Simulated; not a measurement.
# How much light does one layer of ZnBr₂ absorb?

A sheet of ZnBr₂, a = 3.912 Å in the plane. Its cell was built from a single layer of ZnCl₂, with all Cl replaced by Br. The program computed the response with PBE, from independent transitions between the bands, on a mesh of 12 × 12 × 1 k-points, with Gaussian lines of 0.08 eV full width, widened afterwards by a Gaussian of 0.20 eV. The curve is for a free sheet in a vacuum, with light falling on it at a right angle.

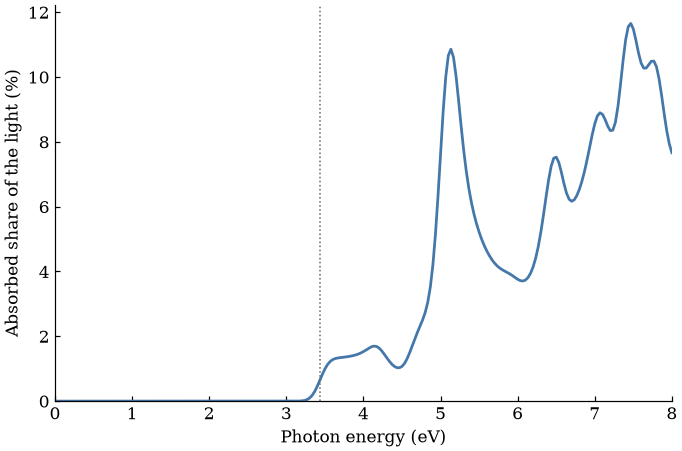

The dotted line marks the smallest vertical gap on the mesh, 3.44 eV. In the range drawn absorption is strongest at 7.5 eV, where the sheet takes up 11.7 % of the light. The first maximum lies at 4.1 eV with 1.7 %.

The attraction between electron and hole, which binds excitons especially strongly in sheets, is left out. Local fields are left out too. PBE as a rule gives too small a gap, which the missing attraction, strong in sheets, offsets in part. Whether the sheet is stable in this form isn't tested.

Run time: 20 s on 4 threads of Intel Xeon 6975P-C (Granite Rapids), shared host (SCF and optical response, PBE, ZnBr2, 3 atoms, k-mesh 7×7×1, cutoff 420 eV, dense mesh 12×12×1).
